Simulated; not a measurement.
**Charge state +1 of Co_Li in LiF (Fm-3m)**

How does the lattice of LiF (Fm-3m) respond to Co_Li at charge +1, and which states lie at the filling edge? The model is a cell of 54 host atoms with 1 Li taken out and 1 Co put in.

Method: plane-wave PAW DFT, PBEsol; relaxation and single points of a defect supercell at fixed charge in a uniform background.

## 1. The starting structure

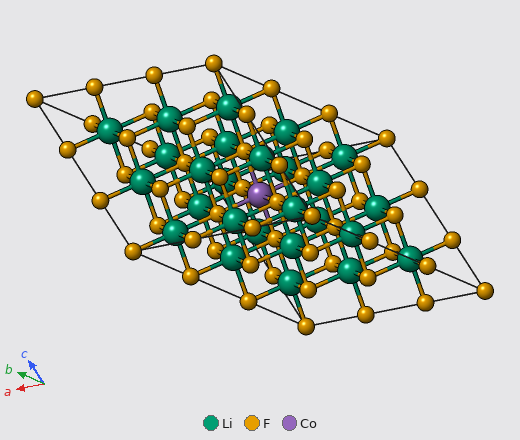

Start, viewed from a free direction; lithium teal, fluorine orange, cobalt purple. Bonds to atoms that aren't drawn are left out. Some periodic images of atoms are drawn too.

The cell holds 54 atoms: 26 Li, 27 F and 1 Co. Cell: a = 8.499 Å, b = 8.499 Å, c = 8.499 Å, α = 60.0°, β = 60.0°, γ = 60.0°. It derives from LiF (space group Fm-3m). Nearest the centre at fractional (0.667, 0.667, 0.333): Co51 at 0.00 Å, F28 at 2.00 Å, F34 at 2.00 Å, F32 at 2.00 Å, F44 at 2.00 Å, F46 at 2.00 Å, F50 at 2.00 Å, Li13 at 2.83 Å. The cell carries charge +1.

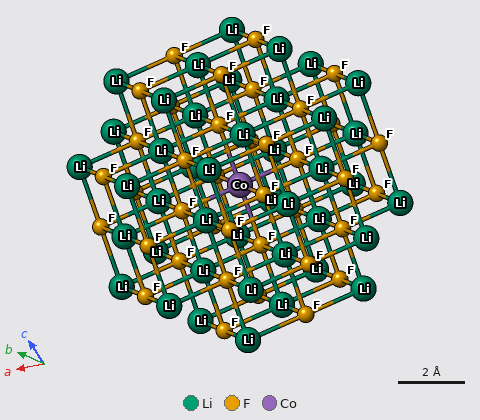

The atoms within 5 Å of the centre.

Screening for the image-charge correction: ε∞ = 2.09, ε0 = 9.46, from a response run on this crystal (DFPT, PBEsol) at that run's own cell.

The cell's shortest repeat is 8.5 Å.

The run is spin-polarised, with the moment locked to 1 μB.

## 2. Relaxation, PBEsol

Random displacements of about 0.05 Å break the site symmetry at the start, so that the relaxation can reach a distorted minimum if there is one. Forces are taken at one point at (¼, ¼, ¼). The cell holds 1 electron fewer than the neutral one, with a uniform background that keeps it neutral on the whole. The electron count is odd, so at least one spin is unpaired; this run locks the moment at 1 μB.

A first try with fixed occupations did not converge (80 cycles in all, 68 s). This run has a Fermi–Dirac width of 0.01 eV.

qp1_M1.relax_smeared/input.yaml

```yaml
crystal:
  lattice:
    - [0.0, 6.00988155, 6.00988155]
    - [6.00988155, 0.0, 6.00988155]
    - [6.00988155, 6.00988155, 0.0]
  atoms:
    - { symbol: Li, position: [0.0, 0.0, 0.0] }
    - { symbol: F, position: [0.16666667, 0.16666667, 0.16666667] }
    - { symbol: Li, position: [0.0, 0.0, 0.33333333] }
    - { symbol: F, position: [0.16666667, 0.16666667, 0.5] }
    - { symbol: Li, position: [0.0, 0.0, 0.66666667] }
    - { symbol: F, position: [0.16666667, 0.16666667, 0.83333333] }
    - { symbol: Li, position: [0.0, 0.33333333, 0.0] }
    - { symbol: F, position: [0.16666667, 0.5, 0.16666667] }
    - { symbol: Li, position: [0.0, 0.33333333, 0.33333333] }
    - { symbol: F, position: [0.16666667, 0.5, 0.5] }
    - { symbol: Li, position: [0.0, 0.33333333, 0.66666667] }
    - { symbol: F, position: [0.16666667, 0.5, 0.83333333] }
    - { symbol: Li, position: [0.0, 0.66666667, 0.0] }
    - { symbol: F, position: [0.16666667, 0.83333333, 0.16666667] }
    - { symbol: Li, position: [0.0, 0.66666667, 0.33333333] }
    - { symbol: F, position: [0.16666667, 0.83333333, 0.5] }
    - { symbol: Li, position: [0.0, 0.66666667, 0.66666667] }
    - { symbol: F, position: [0.16666667, 0.83333333, 0.83333333] }
    - { symbol: Li, position: [0.33333333, 0.0, 0.0] }
    - { symbol: F, position: [0.5, 0.16666667, 0.16666667] }
    - { symbol: Li, position: [0.33333333, 0.0, 0.33333333] }
    - { symbol: F, position: [0.5, 0.16666667, 0.5] }
    - { symbol: Li, position: [0.33333333, 0.0, 0.66666667] }
    - { symbol: F, position: [0.5, 0.16666667, 0.83333333] }
    - { symbol: Li, position: [0.33333333, 0.33333333, 0.0] }
    - { symbol: F, position: [0.5, 0.5, 0.16666667] }
    - { symbol: Li, position: [0.33333333, 0.33333333, 0.33333333] }
    - { symbol: F, position: [0.5, 0.5, 0.5] }
    - { symbol: Li, position: [0.33333333, 0.33333333, 0.66666667] }
    - { symbol: F, position: [0.5, 0.5, 0.83333333] }
    - { symbol: Li, position: [0.33333333, 0.66666667, 0.0] }
    - { symbol: F, position: [0.5, 0.83333333, 0.16666667] }
    - { symbol: Li, position: [0.33333333, 0.66666667, 0.33333333] }
    - { symbol: F, position: [0.5, 0.83333333, 0.5] }
    - { symbol: Li, position: [0.33333333, 0.66666667, 0.66666667] }
    - { symbol: F, position: [0.5, 0.83333333, 0.83333333] }
    - { symbol: Li, position: [0.66666667, 0.0, 0.0] }
    - { symbol: F, position: [0.83333333, 0.16666667, 0.16666667] }
    - { symbol: Li, position: [0.66666667, 0.0, 0.33333333] }
    - { symbol: F, position: [0.83333333, 0.16666667, 0.5] }
    - { symbol: Li, position: [0.66666667, 0.0, 0.66666667] }
    - { symbol: F, position: [0.83333333, 0.16666667, 0.83333333] }
    - { symbol: Li, position: [0.66666667, 0.33333333, 0.0] }
    - { symbol: F, position: [0.83333333, 0.5, 0.16666667] }
    - { symbol: Li, position: [0.66666667, 0.33333333, 0.33333333] }
    - { symbol: F, position: [0.83333333, 0.5, 0.5] }
    - { symbol: Li, position: [0.66666667, 0.33333333, 0.66666667] }
    - { symbol: F, position: [0.83333333, 0.5, 0.83333333] }
    - { symbol: Li, position: [0.66666667, 0.66666667, 0.0] }
    - { symbol: F, position: [0.83333333, 0.83333333, 0.16666667] }
    - { symbol: Co, position: [0.66666667, 0.66666667, 0.33333333], spin: 1.0 }
    - { symbol: F, position: [0.83333333, 0.83333333, 0.5] }
    - { symbol: Li, position: [0.66666667, 0.66666667, 0.66666667] }
    - { symbol: F, position: [0.83333333, 0.83333333, 0.83333333] }
  host:
    repeats: [3, 3, 3]
    atoms:
      - { symbol: Li, position: [0.0, 0.0, 0.0] }
      - { symbol: F, position: [0.5, 0.5, 0.5] }
total_charge: 1
basis:
  ecutwfc: 420
  xc_grid: 2
hamiltonian:
  xc: pbesol
  pseudopotentials: { kind: paw, paw: { folder: soft_1 }, xc_functional: pbe }
kpoints:
  mp_grid: { grid: [1, 1, 1], shift: [0.25, 0.25, 0.25] }
magnetization:
  spin_polarized: true
  initial_magnetization: 1
  spin_locking: { lock_magnetization: hard }
scf:
  occupations: { method: fermi_dirac, width: 0.01 }
  max_iter: 80
output:
  forces: true
  charged_corrections:
    epsilon: 2.09
    static_epsilon: 9.46
    defect_position: [0.666667, 0.666667, 0.333333]
relax:
  f_tol: 0.02
  max_steps: 80
  random_displacement: { amplitude: 0.05, seed: 2317 }
checkpoint:
  write: "../qp1_M1.relax_smeared.run"
  compress: false
  write_wavefunctions: true
  write_every: 100000
```

Launch:

```sh
dft run input.yaml --threads 4 --pin off --max-ram 7536MiB --backend cpu --events-out ev --progress --plain --runs-dir out
```

Numbers of over 12 decimals in the logs are rounded to 6 here.

Log:

```text
[... repeated set-up lines and file paths are left out, and long positions are rounded to six places ...]
Engine: dft, aarch64-unknown-linux-gnu
Pseudopotentials: kind: paw
Pseudopotential: Li, paw, valence charge 3, recommended cutoff 420 eV (normal), soft_1/Li.paw
Pseudopotential: F, paw, valence charge 7, recommended cutoff 420 eV (normal), soft_1/F.paw
Pseudopotential: Co, paw, valence charge 17, recommended cutoff 420 eV (normal), soft_1/Co.paw
Functional definition: PBEsol
  exchange = pbesol_x
  correlation = pbesol_c
Crystal: 54 atoms, lattice volume = 434.138 Å³
Basis set: ecut = 420 eV, 8441 PW (Γ), exchange–correlation on 120×120×120 points (8 copies of the dense FFT grid, shifted against one another)
Bands: 196, of which v1, the nominal top of the filled ones, is band 142 counted from 1 (141 counted from 0)
Symmetry: 1 space group operations
k-points: 1
Non-local potential: Li, projectors of the file, l = 0: 3, l = 1: 2, l = 2: 1
Non-local potential: F, projectors of the file, l = 0: 2, l = 1: 2, l = 2: 1
Non-local potential: Co, projectors of the file, l = 0: 3, l = 1: 2, l = 2: 3, l = 3: 1
PAW form: soft (Blöchl's): semilocal exchange-correlation on the pseudo side does not see the compensation charge
PAW frozen core: F, regenerated for the run's functional, and the local potential with it (the file was generated under x = pbe(κ = 0.804, μ = 0.219515), c = pbe(β = 0.066725))
PAW frozen core: Co, regenerated for the run's functional, and the local potential with it (the file was generated under x = pbe(κ = 0.804, μ = 0.219515), c = pbe(β = 0.066725))
PAW one-centre angular grid: Li, 110 points (default); XC on 64 Gauss nodes
PAW one-centre angular grid: F, 110 points (default); XC on 64 Gauss nodes
PAW one-centre angular grid: Co, 590 points (default); XC on 64 Gauss nodes
Initial density: superposition of atomic densities (chi_scale 0.1, normalization cell, long waves kept (reshape's long-wave potential 0.75 eV rms))
Starting moments: Σ|m| = 1 μB on 1 of 54 sites
Initial wavefunctions: pseudopotential atomic-orbital guess
Functional: x = pbesol(κ = 0.804, μ = 0.123457), c = pbesol(β = 0.046)
SCF iter   1: F=—  HF=-32088.304220 eV  |F-HF|=—  |Δ(HF+E_count)|=         —  Δρ=1.51e-1 (↑1.09e-1 ↓1.51e-1)  dr2=2.72e2  dr2_m=1.93e0  M=1.000 μB ∫|m|=1.077 μB  β_m=0.30  ethr=3.10e-3  ⟨swp⟩=5.5  Hψ=1628  notcnv=0  defer=43
preconditioner: auto → Kerker (q_TF=auto, 2.540 Å⁻¹)  [metal: Δε(μ)=0.015 eV  Ē_g=18.865 eV  σ=0.010 eV  W_gap=0.36  n_scr=112 (ndim 8)  ℏωp=26.6 eV  f_vac=0.000  D(μ)=44.62/eV (n_scr^D=608)]
spin=Collinear: Kerker preconditioning applied to the charge; magnetization (m = ρ↑ − ρ↓) channel mixes plain (no charge-response kernel on spin).
SCF iter   2: F=—  HF=-32070.442983 eV  |F-HF|=—  |Δ(HF+E_count)|=    1.79e1  Δρ=3.95e-2 (↑3.95e-2 ↓3.89e-2)  dr2=2.96e1  dr2_m=2.08e-1  M=1.000 μB ∫|m|=1.152 μB  β_m=0.33  ethr=3.10e-3  ⟨swp⟩=3.0  Hψ=1052  notcnv=0  defer=88
SCF iter   3: F=—  HF=-32066.100123 eV  |F-HF|=—  |Δ(HF+E_count)|=    4.34e0  Δρ=1.97e-2 (↑1.93e-2 ↓1.97e-2)  dr2=5.90e0  dr2_m=7.48e-2  M=1.000 μB ∫|m|=1.059 μB  β_m=0.45  ethr=3.10e-3  ⟨swp⟩=2.5  Hψ=638  notcnv=0  defer=92
SCF iter   4: F=—  HF=-32065.137037 eV  |F-HF|=—  |Δ(HF+E_count)|=   9.63e-1  Δρ=1.07e-2 (↑9.91e-3 ↓1.07e-2)  dr2=9.44e-1  dr2_m=6.08e-2  M=1.000 μB ∫|m|=1.052 μB  β_m=0.52  ethr=2.09e-3  ⟨swp⟩=2.5  Hψ=749  notcnv=0  defer=95
SCF iter   5: F=—  HF=-32065.899476 eV  |F-HF|=—  |Δ(HF+E_count)|=   7.62e-1  Δρ=9.28e-3 (↑6.39e-3 ↓9.28e-3)  dr2=6.30e-1  dr2_m=1.32e-2  M=1.000 μB ∫|m|=1.049 μB  β_m=0.65  ethr=3.33e-4  ⟨swp⟩=2.5  Hψ=751  notcnv=0  defer=95
SCF iter   6: F=—  HF=-32066.211496 eV  |F-HF|=—  |Δ(HF+E_count)|=   3.12e-1  Δρ=4.52e-3 (↑3.07e-3 ↓4.52e-3)  dr2=2.05e-1  dr2_m=7.23e-3  M=1.000 μB ∫|m|=1.046 μB  β_m=0.61  ethr=2.23e-4  ⟨swp⟩=2.5  Hψ=637  notcnv=0  defer=95
SCF iter   7: F=—  HF=-32066.710848 eV  |F-HF|=—  |Δ(HF+E_count)|=         —  Δρ=1.30e-2 (↑1.30e-2 ↓1.07e-2)  dr2=7.22e-2  dr2_m=5.22e-1  M=1.000 μB ∫|m|=1.283 μB  β_m=1.00  ethr=7.23e-5  ⟨swp⟩=2.5  Hψ=769  notcnv=0  defer=95
Mixer restart at iter 7: flushing history
SCF iter   8: F=—  HF=-32066.323671 eV  |F-HF|=—  |Δ(HF+E_count)|=   3.87e-1  Δρ=1.91e-3 (↑1.71e-3 ↓1.91e-3)  dr2=2.25e-2  dr2_m=2.74e-3  M=1.000 μB ∫|m|=1.315 μB  β_m=0.61  ethr=1.77e-5  ⟨swp⟩=3.0  Hψ=763  notcnv=0  defer=95
SCF iter   9: F=—  HF=-32066.319325 eV  |F-HF|=—  |Δ(HF+E_count)|=   4.35e-3  Δρ=7.08e-4 (↑6.78e-4 ↓7.08e-4)  dr2=4.40e-3  dr2_m=4.24e-4  M=1.000 μB ∫|m|=1.317 μB  β_m=0.59  ethr=7.96e-6  ⟨swp⟩=3.0  Hψ=690  notcnv=0  defer=95
SCF iter  10: F=—  HF=-32066.318429 eV  |F-HF|=—  |Δ(HF+E_count)|=   8.96e-4  Δρ=3.81e-4 (↑2.74e-4 ↓3.81e-4)  dr2=7.18e-4  dr2_m=1.58e-4  M=1.000 μB ∫|m|=1.318 μB  β_m=0.71  ethr=1.56e-6  ⟨swp⟩=2.0  Hψ=686  notcnv=0  defer=95
SCF iter  11: F=—  HF=-32066.318484 eV  |F-HF|=—  |Δ(HF+E_count)|=         —  Δρ=2.00e-4 (↑2.00e-4 ↓1.98e-4)  dr2=3.56e-4  dr2_m=2.95e-5  M=1.000 μB ∫|m|=1.320 μB  β_m=1.00  ethr=2.54e-7  ⟨swp⟩=2.0  Hψ=679  notcnv=0  defer=95
Mixer restart at iter 11: flushing history
SCF iter  12: F=—  HF=-32067.901749 eV  |F-HF|=—  |Δ(HF+E_count)|=         —  Δρ=1.53e-2 (↑1.53e-2 ↓1.36e-2)  dr2=8.18e-2  dr2_m=8.02e-1  M=1.000 μB ∫|m|=2.119 μB  β_m=1.00  ethr=1.77e-5  ⟨swp⟩=4.0  Hψ=921  notcnv=0  defer=95
Mixer restart at iter 12: flushing history
SCF iter  13: F=—  HF=-32066.379527 eV  |F-HF|=—  |Δ(HF+E_count)|=         —  Δρ=1.39e-2 (↑1.39e-2 ↓1.33e-2)  dr2=1.33e-1  dr2_m=6.74e-1  M=1.000 μB ∫|m|=1.352 μB  β_m=0.71  ethr=1.77e-5  ⟨swp⟩=4.0  Hψ=940  notcnv=0  defer=95
Mixer restart at iter 13: flushing history
SCF iter  14: F=—  HF=-32066.331942 eV  |F-HF|=—  |Δ(HF+E_count)|=   4.76e-2  Δρ=5.96e-3 (↑5.96e-3 ↓3.75e-3)  dr2=4.87e-2  dr2_m=7.83e-2  M=1.000 μB ∫|m|=1.329 μB  β_m=0.84  ethr=1.77e-5  ⟨swp⟩=3.0  Hψ=759  notcnv=0  defer=95
SCF iter  15: F=—  HF=-32066.380656 eV  |F-HF|=—  |Δ(HF+E_count)|=   4.87e-2  Δρ=5.41e-3 (↑3.82e-3 ↓5.41e-3)  dr2=1.90e-1  dr2_m=1.11e-2  M=1.000 μB ∫|m|=1.319 μB  β_m=0.65  ethr=1.72e-5  ⟨swp⟩=3.0  Hψ=759  notcnv=0  defer=95
SCF iter  16: F=—  HF=-32066.320009 eV  |F-HF|=—  |Δ(HF+E_count)|=   6.06e-2  Δρ=9.20e-4 (↑9.20e-4 ↓8.20e-4)  dr2=6.08e-3  dr2_m=6.29e-4  M=1.000 μB ∫|m|=1.321 μB  β_m=0.58  ethr=1.72e-5  ⟨swp⟩=3.0  Hψ=754  notcnv=0  defer=95
SCF iter  17: F=—  HF=-32066.318370 eV  |F-HF|=—  |Δ(HF+E_count)|=   1.64e-3  Δρ=1.64e-4 (↑1.58e-4 ↓1.64e-4)  dr2=1.92e-4  dr2_m=4.11e-5  M=1.000 μB ∫|m|=1.320 μB  β_m=0.72  ethr=2.15e-6  ⟨swp⟩=2.0  Hψ=629  notcnv=0  defer=95
[...]
relax step   9: F+E_penalty+E_count = -32066.90596545 eV  Δ(F+E_penalty+E_count) = -7.948e-5 eV  max|allowed force component| = 8.034e-3 eV/Å  Δτ_max = 0.0037 Å  (7 SCF iters, accepted)
relax step  10: F+E_penalty+E_count = -32066.90601351 eV  Δ(F+E_penalty+E_count) = -4.806e-5 eV  max|allowed force component| = 8.706e-3 eV/Å  Δτ_max = 0.0021 Å  (7 SCF iters, accepted)
relax step  11: F+E_penalty+E_count = -32066.90616105 eV  Δ(F+E_penalty+E_count) = -1.475e-4 eV  max|allowed force component| = 1.111e-2 eV/Å  Δτ_max = 0.0087 Å  (8 SCF iters, accepted)
SCF iter   1: F=—  HF=-32066.905568 eV  |F-HF|=—  |Δ(HF+E_count)|=         —  Δρ=1.02e-3 (↑1.02e-3 ↓5.71e-4)  dr2=1.63e-3  dr2_m=1.30e-3  M=1.000 μB ∫|m|=1.284 μB  β_m=0.65  ethr=5.81e-6  ⟨swp⟩=5.0  Hψ=1034  notcnv=0  defer=98
SCF iter   2: F=—  HF=-32066.906159 eV  |F-HF|=—  |Δ(HF+E_count)|=   5.91e-4  Δρ=4.34e-4 (↑4.34e-4 ↓2.84e-4)  dr2=3.04e-4  dr2_m=3.10e-4  M=1.000 μB ∫|m|=1.283 μB  β_m=0.65  ethr=5.75e-7  ⟨swp⟩=2.0  Hψ=740  notcnv=0  defer=98
SCF iter   3: F=—  HF=-32066.906284 eV  |F-HF|=—  |Δ(HF+E_count)|=   1.25e-4  Δρ=2.31e-4 (↑2.31e-4 ↓1.46e-4)  dr2=1.69e-4  dr2_m=8.37e-5  M=1.000 μB ∫|m|=1.283 μB  β_m=0.64  ethr=1.08e-7  ⟨swp⟩=2.0  Hψ=679  notcnv=0  defer=98
SCF iter   4: F=—  HF=-32066.906262 eV  |F-HF|=—  |Δ(HF+E_count)|=   2.15e-5  Δρ=8.48e-5 (↑7.01e-5 ↓8.48e-5)  dr2=1.10e-5  dr2_m=1.31e-5  M=1.000 μB ∫|m|=1.283 μB  β_m=0.82  ethr=5.97e-8  ⟨swp⟩=2.0  Hψ=678  notcnv=0  defer=99
SCF iter   5: F=—  HF=-32066.906285 eV  |F-HF|=—  |Δ(HF+E_count)|=   2.22e-5  Δρ=2.92e-5 (↑2.75e-5 ↓2.92e-5)  dr2=7.52e-6  dr2_m=1.17e-7  M=1.000 μB ∫|m|=1.283 μB  β_m=0.79  ethr=3.90e-9  ⟨swp⟩=2.5  Hψ=815  notcnv=0  defer=100
SCF iter   6: F=—  HF=-32066.906284 eV  |F-HF|=—  |Δ(HF+E_count)|=   5.43e-7  Δρ=1.78e-5 (↑1.78e-5 ↓1.57e-5)  dr2=2.36e-6  dr2_m=5.28e-8  M=1.000 μB ∫|m|=1.283 μB  β_m=0.70  ethr=2.66e-9  ⟨swp⟩=2.0  Hψ=678  notcnv=0  defer=99
SCF iter   7: F=—  HF=-32066.906283 eV  |F-HF|=—  |Δ(HF+E_count)|=   9.61e-7  Δρ=6.38e-6 (↑6.38e-6 ↓5.17e-6)  dr2=2.36e-7  dr2_m=2.40e-8  M=1.000 μB ∫|m|=1.283 μB  β_m=0.85  ethr=8.32e-10  ⟨swp⟩=2.0  Hψ=675  notcnv=0  defer=99
iter 8 did not close the SCF: its close was put off for a magnetic moment that had not settled (scf_convergence_deferred on its scf_iter line)
SCF iter   8: F=-32066.906283 eV  HF=-32066.906283 eV  |F-HF|=3.37e-8  |Δ(HF+E_count)|=   5.44e-8  Δρ=3.27e-6 (↑3.27e-6 ↓1.89e-6)  dr2=4.34e-8  dr2_m=6.79e-9  M=1.000 μB ∫|m|=1.283 μB  β_m=0.77  ethr=3.53e-11  ⟨swp⟩=1.5  Hψ=1076  notcnv=0
SCF iter   9: F=-32066.906283 eV  HF=-32066.906283 eV  |F-HF|=2.07e-9  |Δ(HF+E_count)|=   4.52e-9  Δρ=1.28e-6 (↑1.28e-6 ↓5.29e-7)  dr2=3.75e-9  dr2_m=1.26e-9  M=1.000 μB ∫|m|=1.283 μB  ethr=1.53e-11  ⟨swp⟩=1.0  Hψ=1075  notcnv=0
SCF 12 converged in 9 iterations: F = -32066.906283 eV  dr2 = 3.75e-9
relax step  12: F+E_penalty+E_count = -32066.90628299 eV  Δ(F+E_penalty+E_count) = -1.219e-4 eV  max|allowed force component| = 1.533e-2 eV/Å  Δτ_max = 0.0111 Å  (9 SCF iters, accepted)
NSCF: frozen V_eff on 1 k-points
the band table was solved once a step of the walk had ended and its energy, with any forces and stress, was formed, with the checks that follow a solve (1649 applications of the Hamiltonian). They found nothing against the state; [...]
SCF converged after 9 iterations
Stability checked in part: among states of this total moment the steps that led to this state did not find it unstable. No probe was made; neither looks for a lower state of another moment (fixed_total_moment; see scf.lower_state_search)
Magnetization: 1.0000 μB (142.0000 up, 141.0000 down)
Absolute magnetization: 1.4658 μB (∫|ρ↑−ρ↓|, with the PAW one-centre terms)
Spin contamination: 0.4331 ħ² per cell (⟨S²⟩ above its minimum at these occupations)
Per-site moments (μB) at R_I (Å): [(0.000281714, 0.813245), (0.000189689, 0.807790), (-3.111822570942897e-6, 0.826884), [... 51 left out ...]
Free energy (F): -32066.906283 eV
Harris-Foulkes:  -32066.906283 eV  (|F-HF|=2.07e-9)
Internal energy: -32066.906283 eV  (E = F + TS)
E sigma→0 (E₀):  -32066.906283 eV
Fermi energy:    5.245544 (↑ 5.189803, ↓ 5.590405) eV
--- Per-component energies (eV) ---
  E_band       = -3434.503565
  E_kinetic    = 6086.028320
  E_local      = -21933.015234  (includes V_loc(G=0)·N_el)
  E_nonlocal   = 2303.636777
  E_hartree    = 8076.806409
  E_xc         = -2389.084900
  E_vxc        = -3086.121792  (∫ρ·V_xc dr)
  E_paw        = -7485.585026  (= ΣΔE_a)
  E_vpaw       = -2958.669548  (= ΣTr[D̂ρ^β])
  E_aug_tail   = 0.025954  (compensation charges beyond the density's cutoff)
  E_ewald      = -16727.052955
  E_core_change = 1.334371  (= ΣΔE_core)
  E_smearing   = -0.000000  (= −TS)
  E_closure    = 0.000000  (closes the sum)
  E_deformation_potential = 16.118762  (in the stress; not in F)
  Σ components = -32066.906283   (vs F -32066.906283, Δ=0.00e0)
--- Forces (eV/Å), atoms counted from 1 ---
  atom   1  Li    -0.00241019     0.00081616     0.00609372
  atom   2  F     -0.00105553    -0.00219865    -0.00008083
  [... 25 atoms left out ...]
  atom  28  F     -0.00115673    -0.00035561     0.00609777
  [... 3 atoms left out ...]
  atom  32  F     -0.00075697     0.00623894     0.00172631
  [... 1 atom left out ...]
  atom  34  F      0.00265273     0.00094404     0.00085166
  atom  35  Li    -0.00193249    -0.00030991    -0.00184996
  [... 8 atoms left out ...]
  atom  44  F      0.00009932     0.00010956    -0.00066801
  [... 1 atom left out ...]
  atom  46  F     -0.00057788    -0.00483373     0.00114548
  atom  47  Li    -0.00072672    -0.00040080     0.00025671
  [... 2 atoms left out ...]
  atom  50  F      0.00007302    -0.00134911    -0.00273835
  atom  51  Co     0.00313447     0.00009773    -0.00395244
  [... 1 atom left out ...]
  atom  53  Li    -0.00242858     0.00235446    -0.00127771
  [... 1 atom left out ...]
  max |Σ_I F_I| component: 7.08e-7 eV/Å
--- Charged-cell corrections in eV (Makov–Payne, q = +1.000 e, ε = 9.460) ---
  F (periodic)     = -32066.906283  (uncorrected; the corrections below are reported, never added to it)
  E_corr1          = +0.290309  (monopole, q²α_M/2εL)
  F Makov-Payne    = -32066.615974  (F + E_corr1; no measured alignment; for a localised charge, not one spread in a band: unchecked)
  no potential alignment in this run, which stands beside a crystal: run the host's input off dft write-host-input, and read the two finished runs by dft place-levels (neither reads a slab, a wire or a sheet, whose cell leaves a vacuum)
--- Band table (eV) ---
  k-point 0 ↑: bands = ["-89.7408", "-53.5125", "-53.2154", "-52.8711", [... 188 left out ...] "18.5943", "18.8336", "18.9116", "18.9430"]
  k-point 0 ↓: bands = ["-88.6537", "-52.6825", "-52.3757", "-51.3429", [... 188 left out ...] "18.6107", "18.8397", "18.9180", "18.9530"]
--- Relaxed structure (12 steps of the walk, 12 accepted, 0 SCFs on fresh bases) ---
  F+E_penalty+E_count = -32066.90628299 eV   max|allowed force component| = 1.533e-2 eV/Å
  atoms:
    - { symbol: Li, position: [0.002746, 0.003079, -0.002578] }
    - { symbol: F, position: [0.164203, 0.169633, 0.165987] }
    [... 25 atoms left out ...]
    - { symbol: F, position: [0.503154, 0.503808, 0.496640] }
    [... 3 atoms left out ...]
    - { symbol: F, position: [0.495195, 0.838024, 0.162228] }
    [... 1 atom left out ...]
    - { symbol: F, position: [0.507055, 0.826432, 0.492785] }
    - { symbol: Li, position: [0.325360, 0.666258, 0.674726] }
    [... 8 atoms left out ...]
    - { symbol: F, position: [0.826837, 0.507348, 0.173657] }
    [... 1 atom left out ...]
    - { symbol: F, position: [0.838500, 0.495830, 0.504415] }
    - { symbol: Li, position: [0.669141, 0.325556, 0.674798] }
    [... 2 atoms left out ...]
    - { symbol: F, position: [0.830650, 0.830022, 0.169993] }
    - { symbol: Co, position: [0.666957, 0.666899, 0.333221] }
    [... 1 atom left out ...]
    - { symbol: Li, position: [0.669912, 0.664102, 0.674521] }
    [... 1 atom left out ...]
```

It took 2.6 min on 4 threads of Arm Neoverse V1, shared host; peak memory 1.3 GiB; 9.5 min of CPU time.

(Continued in part 2 of 2.)

[Logs are printed without paths, hosts, clocks, repeated set-up lines and the standing remarks that a program may print on its own settings, such as how far it seeks lower states.]

[Hosts, paths, dates, database ids (printed as entryN), source tags and the programs' standing remarks are cut or masked in the printed files.]

[A defect's name tells the site on which it was built; relaxed atoms can leave that site.]

[For some hosts the program warned that the k-mesh of the response run may be too coarse for force constants and the static dielectric constant; such warnings are not shown here.]
